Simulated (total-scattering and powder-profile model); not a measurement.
# Distances between atoms in TiS₂: the function G(r)

TiS₂ (space group P3̄m1, No. 164), a = 3.412 Å and c = 5.695 Å. Total scattering of X-rays by this structure would give the G(r) below, computed and cut at Q = 18 Å⁻¹.

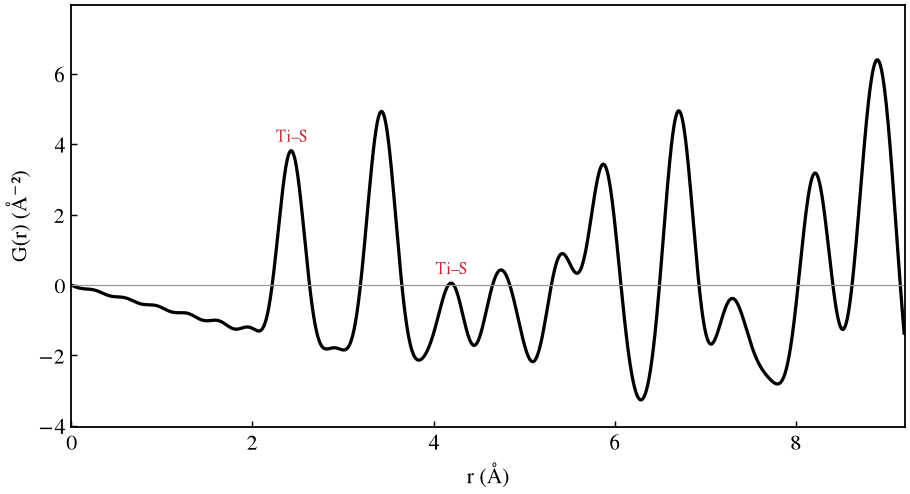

Ti–S pairs make the first peak, at 2.43 Å. In the structure Ti has six S neighbours at 2.43 Å. Next come S–S pairs at 3.41 to 3.46 Å and Ti–Ti pairs at 3.41 Å. Below the first distance there are no pairs, so G(r) falls along −4πρ₀r, here with ρ₀ = 0.052 atoms/Å³; the ripples on that line and between the peaks come from the cut at Q = 18 Å⁻¹.
